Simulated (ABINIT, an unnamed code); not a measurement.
## SiC (F-43m): bands and cutoff in G0W0 with ABINIT

What does each rung of G0W0 on SiC (F-43m) cost, and what does it buy?

Program: ABINIT 10.8.3. Level of theory: PBE and many-body steps on it, plane waves. Results are calculated unless marked as measured.

### 1. Set-up

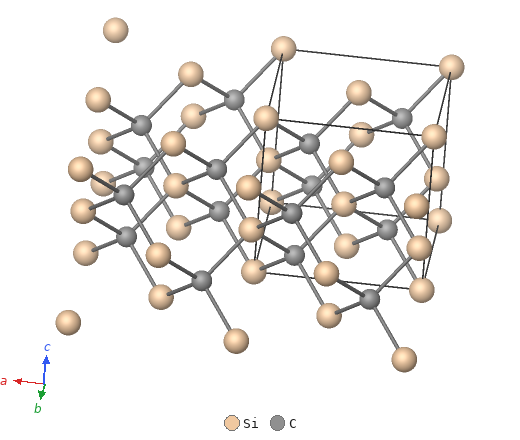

The cell as given, from a free direction (silicon light orange, carbon grey). 2×2×1 cells are drawn. This picture shows the conventional cell, with its axes. Bonds to atoms that aren't drawn are left out. Some periodic images of atoms are drawn too.

The cell and positions come from the Crystallography Open Database and are kept as given unless a step says otherwise.

### 2. Empty states on the mesh, 8×8×8 mesh, 387 bands

This step: ABINIT 10.8.3; DFT, PBE, plane waves, norm-conserving pseudopotentials.

The sums over transitions need many empty states on a uniform mesh; this step solves for them.

File run.abi:

```
acell 3*1.0 Angstrom
rprim 
  -0.000000000000 2.179000000000 2.179000000000
  2.179000000000 0.000000000000 2.179000000000
  2.179000000000 2.179000000000 -0.000000000000
ntypat 2
znucl 14 6
natom 2
typat 1 2
xred 
  0.000000000000 0.000000000000 0.000000000000
  0.250000000000 0.250000000000 0.250000000000
pp_dirpath "pseudos"
pseudos "Si.upf, C.upf"
ecut 37
ngkpt 8 8 8
nshiftk 1
shiftk 0 0 0
kptopt 1
chksymbreak 0
irdden 1
istwfk *1
nband 387
prtvol 0
optdriver 6
gwr_task "HDIAGO"
paral_kgb 0
occopt 1
indata_prefix "in"
outdata_prefix "out"
tmpdata_prefix "tmp"
```

Command:

```console
OMP_NUM_THREADS=1 mpirun -n 8 abinit run.abi > log
```

What it wrote:

```text
.Version 10.8.3 of ABINIT. v10.8.2 released Aug 2026.

 Symmetries : space group F-4 3 m (#216); Bravais cF (face-center cubic)
[... echo of the input left out ...]
== DATASET  1 ==================================================================
-   mpi_nproc: 8, omp_nthreads: 1 (-1 if OMP is not activated)

--- !DatasetInfo
iteration_state: {dtset: 1, }
dimensions: {natom: 2, nkpt: 29, mband: 387, nsppol: 1, nspinor: 1, nspden: 1, mpw: 1524, }
cutoff_energies: {ecut:  37.0, pawecutdg:  -1.0, }
[...]
Indirect band gap semiconductor
 Fundamental gap:     1.361 (eV)
   VBM:     6.835 (eV) at k: [ 0.0000E+00,  0.0000E+00,  0.0000E+00]
   CBM:     8.196 (eV) at k: [ 5.0000E-01,  5.0000E-01,  0.0000E+00]
 Direct gap:         4.553 (eV) at k: [ 5.0000E-01,  5.0000E-01,  0.0000E+00]

== END DATASET(S) ==============================================================
================================================================================

 -outvars: echo values of variables after computation  --------
           etotal      0.0000000000E+00
            nband         387
             nkpt          29
          spgroup         216
 [... the other variables as echoed above ...]

 Calculation completed.
```

Wall time 13 s (8 MPI ranks of Intel Xeon at 2.80GHz (Skylake/Cascade Lake), shared host); peak memory 1.4 GiB.

Numbers from this step:

* gap: 1.361 eV
* k of the valence top: 0, 0, 0
* k of the conduction bottom: 0.5, 0.5, 0
* least direct gap: 4.553 eV
* k points computed: 29
* lowest point of the top converged band, above the valence top: 377.4434 eV

On this mesh the gap is 1.361 eV.

The density comes from a self-consistent run that is not shown.

### 3. Screening, 8×8×8 mesh, 50 bands, screening to 152.4 eV

The RPA dielectric matrix is built and inverted for each q.

This step: RPA screening on PBE, plane waves, norm-conserving pseudopotentials.

Edit run.abi of step 2 so:

```diff
@@ -20,10 +20,11 @@
 chksymbreak 0
-irdden 1
 istwfk *1
-nband 387
-prtvol 0
-optdriver 6
-gwr_task "HDIAGO"
-paral_kgb 0
 occopt 1
+irdwfk 1
+optdriver 3
+nband 50
+ecuteps 5.6
+inclvkb 2
+awtr 1
+symchi 1
 indata_prefix "in"
```

What it wrote:

```text
.Version 10.8.3 of ABINIT. v10.8.2 released Aug 2026.

 Symmetries : space group F-4 3 m (#216); Bravais cF (face-center cubic)
[... echo of the input left out ...]
== DATASET  1 ==================================================================
-   mpi_nproc: 8, omp_nthreads: 1 (-1 if OMP is not activated)

--- !DatasetInfo
iteration_state: {dtset: 1, }
dimensions: {natom: 2, nkpt: 29, mband: 50, nsppol: 1, nspinor: 1, nspden: 1, mpw: 1524, }
cutoff_energies: {ecut:  37.0, pawecutdg:  -1.0, }
electrons: {nelect:   8.00000000E+00, charge:   0.00000000E+00, occopt:   1.00000000E+00, tsmear:   1.00000000E-02, }

 SCREENING: Calculation of the susceptibility and dielectric matrices

 Based on a program developped by R.W. Godby, V. Olevano, G. Onida, and L. Reining.
 Incorporated in ABINIT by V. Olevano, G.-M. Rignanese, and M. Torrent.
.Using double precision arithmetic ; gwpc =  8

[... cell and pseudopotentials left out ...]
--------------------------------------------------------------------------------

 ==== K-mesh for the wavefunctions ====
 Number of points in the irreducible wedge :    29
[... list of points left out ...]
 Together with 24 symmetry operations and time-reversal symmetry
 yields   512 points in the full Brillouin Zone.

 ==== Q-mesh for the screening function ====
 Number of points in the irreducible wedge :    29
[... list of points left out ...]
 Together with 24 symmetry operations and time-reversal symmetry
 yields   512 points in the full Brillouin Zone.

 setmesh: FFT mesh size selected  =    24x   24x   24
          total number of points  =        13824

 vcoul_init : cutoff-mode = AUXILIARY_FUNCTION
 q-points for optical limit:   1
     1)      0.000010    0.000020    0.000030

- screening: taking advantage of time-reversal symmetry
- Maximum band index for partially occupied states nbvw = 4
- Remaining bands to be divided among processors   nbcw = 46
- Number of bands treated by each node ~5

 Number of electrons calculated from density =    8.0000; Expected =    8.0000
 average of density, n =  0.057292
 r_s =    1.6092
 omega_plasma =   23.0888 [eV]

 calculating chi0 at frequencies [eV] :
  1    0.000000E+00    0.000000E+00
  2    0.000000E+00    2.308880E+01

--------------------------------------------------------------------------------
  q-point number  1        q = ( 0.000000, 0.000000, 0.000000) [r.l.u.]
--------------------------------------------------------------------------------
[... chi0 elements left out ...]
 For q-point:  0.000010 0.000020 0.000030
  dielectric constant =   6.6731
  dielectric constant without local fields =   7.3093

  Average fulfillment of the sum rule on Im[epsilon] for q-point    1 :     79.63  [%]
[... wings left out ...]
  q-point number  2        q = ( 0.125000, 0.000000, 0.000000) [r.l.u.]
--------------------------------------------------------------------------------
[... chi0 elements left out ...]
  Average fulfillment of the sum rule on Im[epsilon] for q-point    2 :     92.98  [%]

 [... 27 further q-points ...]
```

Elapsed: 62 s, on 8 MPI ranks; peak memory 1.4 GiB.

Numbers from this step:

```yaml
eps_infinity_with_local_fields_on_this_mesh_along_the_program_s_q_direction: 6.673
the_same_without_local_fields: 7.309
plasma_frequency: 23.09 eV
plane_waves_in_the_screening_matrix: 89
```

Local fields lower ε∞ by 9 %.

### 4. 50 bands, 152.4 eV

The self-energy is evaluated for the states that the input lists, and the levels follow from it, in one-shot runs by the linearised quasiparticle equation.

This step: G0W0 on PBE, plane waves, norm-conserving pseudopotentials.

Edit run.abi of step 3 so:

```diff
@@ -23,8 +23,17 @@
 irdwfk 1
-optdriver 3
+optdriver 4
 nband 50
+gwcalctyp 0
+ecutsigx 37
+symsigma 1
+nkptgw 2
+kptgw 
+  0.0000000000 0.0000000000 0.0000000000
+  0.5000000000 0.5000000000 0.0000000000
+bdgw 
+  2 8
+  3 6
 ecuteps 5.6
-inclvkb 2
-awtr 1
-symchi 1
+irdscr 1
+ppmodel 1
 indata_prefix "in"
```

What it wrote:

```text
.Version 10.8.3 of ABINIT. v10.8.2 released Aug 2026.

 Symmetries : space group F-4 3 m (#216); Bravais cF (face-center cubic)
[... echo of the input left out ...]
== DATASET  1 ==================================================================
-   mpi_nproc: 8, omp_nthreads: 1 (-1 if OMP is not activated)

--- !DatasetInfo
iteration_state: {dtset: 1, }
dimensions: {natom: 2, nkpt: 29, mband: 50, nsppol: 1, nspinor: 1, nspden: 1, mpw: 1524, }
cutoff_energies: {ecut:  37.0, pawecutdg:  -1.0, }
electrons: {nelect:   8.00000000E+00, charge:   0.00000000E+00, occopt:   1.00000000E+00, tsmear:   1.00000000E-02, }

 SIGMA: Calculation of the GW corrections

 Based on a program developped by R.W. Godby, V. Olevano, G. Onida, and L. Reining.
 Incorporated in ABINIT by V. Olevano, G.-M. Rignanese, and M. Torrent.
.Using double precision arithmetic ; gwpc =  8

[... cell and pseudopotentials left out ...]
--------------------------------------------------------------------------------

 ==== K-mesh for the wavefunctions ====
 Number of points in the irreducible wedge :    29
[... list of points left out ...]
 Together with 24 symmetry operations and time-reversal symmetry
 yields   512 points in the full Brillouin Zone.

 ==== Q-mesh for screening function ====
 Number of points in the irreducible wedge :    29
[... list of points left out ...]
 Together with 24 symmetry operations and time-reversal symmetry
 yields   512 points in the full Brillouin Zone.

 vcoul_init : cutoff-mode = AUXILIARY_FUNCTION
 q-points for optical limit:   1
     1)      0.000010    0.000020    0.000030
 setmesh: FFT mesh size selected  =    32x   32x   32
          total number of points  =        32768

 Number of electrons calculated from density =    8.0000; Expected =    8.0000
 average of density, n =  0.057292
 r_s =    1.6092
 omega_plasma =   23.0888 [eV]

 === KS Band Gaps ===
  >>>> For spin  1
   Minimum direct gap =   4.5530 [eV], located at k-point      :   0.5000  0.5000  0.0000
   Fundamental gap    =   1.3613 [eV], Top of valence bands at :   0.0000  0.0000  0.0000
                                       Bottom of conduction at :   0.5000  0.5000  0.0000
 SIGMA fundamental parameters:
 PLASMON POLE MODEL  1
 number of plane-waves for SigmaX                 1459
 number of plane-waves for SigmaC and W             89
 number of plane-waves for wavefunctions          1459
 number of bands                                    50
 number of independent spin polarizations            1
 number of spinorial components                      1
 number of k-points in IBZ                          29
 number of q-points in IBZ                          29
 number of symmetry operations                      24
 number of k-points in BZ                          512
 number of q-points in BZ                          512
 number of frequencies for dSigma/dE                 9
 frequency step for dSigma/dE [eV]                0.25
 number of omega for Sigma on real axis              0
 max omega for Sigma on real axis  [eV]           0.00
 zcut for avoiding poles [eV]                     0.10

 EPSILON^-1 parameters (SCR file):
 dimension of the eps^-1 matrix on file             89
 dimension of the eps^-1 matrix used                89
 number of plane-waves for wavefunctions          1459
 number of bands                                    50
 number of q-points in IBZ                          29
 number of frequencies                               2
 number of real frequencies                          1
 number of imag frequencies                          1

 matrix elements of self-energy operator (all in [eV])

 Perturbative Calculation

--- !SelfEnergy_ee
iteration_state: {dtset: 1, }
kpoint     : [   0.000,    0.000,    0.000, ]
spin       : 1
KS_gap     :    6.223
QP_gap     :    7.127
Delta_QP_KS:    0.903
data: !SigmaeeData |
     Band     E0 <VxcDFT>   SigX SigC(E0)      Z dSigC/dE  Sig(E)    E-E0       E
        2   6.835 -14.927 -17.547   2.163   0.794  -0.259 -15.290  -0.363   6.472
        3   6.835 -14.927 -17.547   2.163   0.794  -0.259 -15.290  -0.363   6.472
        4   6.835 -14.927 -17.547   2.163   0.794  -0.259 -15.290  -0.363   6.472
        5  13.058 -13.214  -7.586  -4.947   0.792  -0.262 -12.674   0.540  13.598
        6  14.146 -11.329  -5.851  -4.914   0.807  -0.240 -10.874   0.455  14.601
        7  14.146 -11.329  -5.851  -4.914   0.807  -0.240 -10.874   0.455  14.601
        8  14.146 -11.329  -5.851  -4.914   0.807  -0.240 -10.874   0.455  14.601

--- !SelfEnergy_ee
iteration_state: {dtset: 1, }
kpoint     : [   0.500,    0.500,    0.000, ]
spin       : 1
KS_gap     :    4.553
QP_gap     :    5.533
Delta_QP_KS:    0.980
data: !SigmaeeData |
     Band     E0 <VxcDFT>   SigX SigC(E0)      Z dSigC/dE  Sig(E)    E-E0       E
        3   3.643 -13.566 -17.410   2.924   0.784  -0.275 -14.287  -0.721   2.923
        4   3.643 -13.566 -17.410   2.924   0.784  -0.275 -14.287  -0.721   2.923
        5   8.196 -10.510  -6.435  -3.758   0.821  -0.218 -10.250   0.259   8.456
        6  11.168 -10.772  -5.999  -4.234   0.823  -0.214 -10.328   0.444  11.613

== END DATASET(S) ==============================================================
================================================================================

 -outvars: echo values of variables after computation  --------
           etotal      0.0000000000E+00
            nband          50
             nkpt          29
          spgroup         216
 [... the other variables as echoed above ...]

 Calculation completed.
```

It took 5.9 s on 8 MPI ranks; peak memory 1.3 GiB.

This step gave:

```yaml
g0w0_gap_on_the_points_computed: 1.984 eV
starting_gap_on_the_mesh: 1.361 eV
k_of_the_valence_top: 0, 0, 0
k_of_the_conduction_bottom: 0.5, 0.5, 0
z_at_the_valence_top: 0.794
z_at_the_conduction_bottom: 0.821
least_direct_g0w0_gap_on_the_computed_points: 5.533 eV
```

The gap on the mesh goes from 1.36 eV to 1.98 eV, a correction of +0.62 eV.

### 5. Screening, 8×8×8 mesh, 157 bands, screening to 283 eV

This step: RPA screening on PBE, plane waves, norm-conserving pseudopotentials.

Edit run.abi of step 4 so:

```diff
@@ -23,17 +23,8 @@
 irdwfk 1
-optdriver 4
-nband 50
-gwcalctyp 0
-ecutsigx 37
-symsigma 1
-nkptgw 2
-kptgw 
-  0.0000000000 0.0000000000 0.0000000000
-  0.5000000000 0.5000000000 0.0000000000
-bdgw 
-  2 8
-  3 6
-ecuteps 5.6
-irdscr 1
-ppmodel 1
+optdriver 3
+nband 157
+ecuteps 10.4
+inclvkb 2
+awtr 1
+symchi 1
 indata_prefix "in"
```

What it wrote:

```text
.Version 10.8.3 of ABINIT. v10.8.2 released Aug 2026.

 Symmetries : space group F-4 3 m (#216); Bravais cF (face-center cubic)
[... echo of the input left out ...]
== DATASET  1 ==================================================================
-   mpi_nproc: 8, omp_nthreads: 1 (-1 if OMP is not activated)

--- !DatasetInfo
iteration_state: {dtset: 1, }
dimensions: {natom: 2, nkpt: 29, mband: 157, nsppol: 1, nspinor: 1, nspden: 1, mpw: 1524, }
cutoff_energies: {ecut:  37.0, pawecutdg:  -1.0, }
electrons: {nelect:   8.00000000E+00, charge:   0.00000000E+00, occopt:   1.00000000E+00, tsmear:   1.00000000E-02, }

 SCREENING: Calculation of the susceptibility and dielectric matrices

 Based on a program developped by R.W. Godby, V. Olevano, G. Onida, and L. Reining.
 Incorporated in ABINIT by V. Olevano, G.-M. Rignanese, and M. Torrent.
.Using double precision arithmetic ; gwpc =  8

[... cell and pseudopotentials left out ...]
--------------------------------------------------------------------------------

 ==== K-mesh for the wavefunctions ====
 Number of points in the irreducible wedge :    29
[... list of points left out ...]
 Together with 24 symmetry operations and time-reversal symmetry
 yields   512 points in the full Brillouin Zone.

 ==== Q-mesh for the screening function ====
 Number of points in the irreducible wedge :    29
[... list of points left out ...]
 Together with 24 symmetry operations and time-reversal symmetry
 yields   512 points in the full Brillouin Zone.

 setmesh: FFT mesh size selected  =    25x   25x   25
          total number of points  =        15625

 vcoul_init : cutoff-mode = AUXILIARY_FUNCTION
 q-points for optical limit:   1
     1)      0.000010    0.000020    0.000030

- screening: taking advantage of time-reversal symmetry
- Maximum band index for partially occupied states nbvw = 4
- Remaining bands to be divided among processors   nbcw = 153
- Number of bands treated by each node ~19

 Number of electrons calculated from density =    8.0000; Expected =    8.0000
 average of density, n =  0.057292
 r_s =    1.6092
 omega_plasma =   23.0888 [eV]

 calculating chi0 at frequencies [eV] :
  1    0.000000E+00    0.000000E+00
  2    0.000000E+00    2.308880E+01

--------------------------------------------------------------------------------
  q-point number  1        q = ( 0.000000, 0.000000, 0.000000) [r.l.u.]
--------------------------------------------------------------------------------
[... chi0 elements left out ...]
 For q-point:  0.000010 0.000020 0.000030
  dielectric constant =   6.6712
  dielectric constant without local fields =   7.3105

  Average fulfillment of the sum rule on Im[epsilon] for q-point    1 :     95.08  [%]
[... wings left out ...]
  q-point number  2        q = ( 0.125000, 0.000000, 0.000000) [r.l.u.]
--------------------------------------------------------------------------------
[... chi0 elements left out ...]
  Average fulfillment of the sum rule on Im[epsilon] for q-point    2 :     97.51  [%]

 [... 27 further q-points ...]
```

Run time: 2.9 min. Hardware: 8 MPI ranks; peak memory 2.6 GiB.

This step gave:

| Item | Value |
| --- | --- |
| ε∞ with local fields, on this mesh, along the program's q direction | 6.671 |
| the same without local fields | 7.311 |
| plasma frequency | 23.09 eV |
| plane waves in the screening matrix | 229 |

(Continued in part 2 of 2.)

[Paths, hosts, dates, memory and timing lines, banners, echoed tables and standing remarks are left out of the program output.]

[Logs are printed without paths, hosts, clocks, repeated set-up lines and the standing remarks that a program may print on its own settings, such as how far it seeks lower states.]

[Runs of the session that timed out or met a known fault of the program may be left out.]

[Hosts, paths, dates, database ids (printed as entryN), source tags and the programs' standing remarks are cut or masked in the printed files.]

[G0W0 gaps are taken among the corrected bands and points alone; a level outside them can change the order at an edge.]

[Where the unnamed code stands beside ABINIT at settings called matched, ABINIT's density can come from a denser mesh and the files from another edition; pairs whose starting gaps differed by over 0.03 eV were left out, so agreement reads better than it is.]
